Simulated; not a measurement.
# Zone-centre vibrations of ZnSe

Stilleite (ZnSe), cubic, space group F4̄3m (No. 216), with a = 5.567 Å. The modes were computed with LDA from displaced atoms in supercells that cover a 6 × 6 × 6 mesh of wavevectors (a plane-wave cutoff of 420 eV and 12 × 12 × 12 k-points for the unit cell), at the computed lattice constants. Each line is drawn with a width of 8 cm⁻¹, chosen for the plot; the lines are those of transverse modes, and the longitudinal ones of polar modes lie higher.

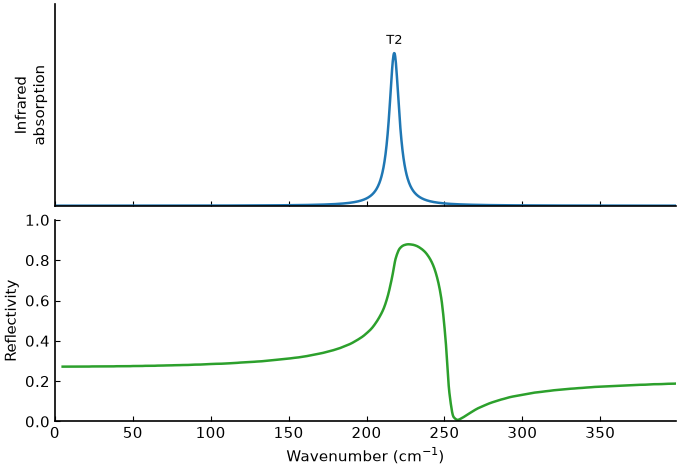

With two atoms in the primitive cell there are 3 optical modes. The two transverse ones lie at 217.8 cm⁻¹; the longitudinal one is lifted by its electric field. More than 80 % of the light is reflected from about 220 to 240 cm⁻¹: the reststrahlen band. The reflectivity treats each mode as an oscillator whose damping is assumed to be 2 % of its frequency.

The run (finite-displacement phonons and thermal conductivity, LDA, ZnSe, 2 atoms in the unit cell, k-mesh 12×12×12, cutoff 420 eV, q-mesh 6×6×6, third-order supercell 3×3×3, dense mesh 19×19×19) took 26 min on 1 × NVIDIA GB200 (shared by up to 2 runs) with 18 threads of Arm Neoverse V2, shared host.
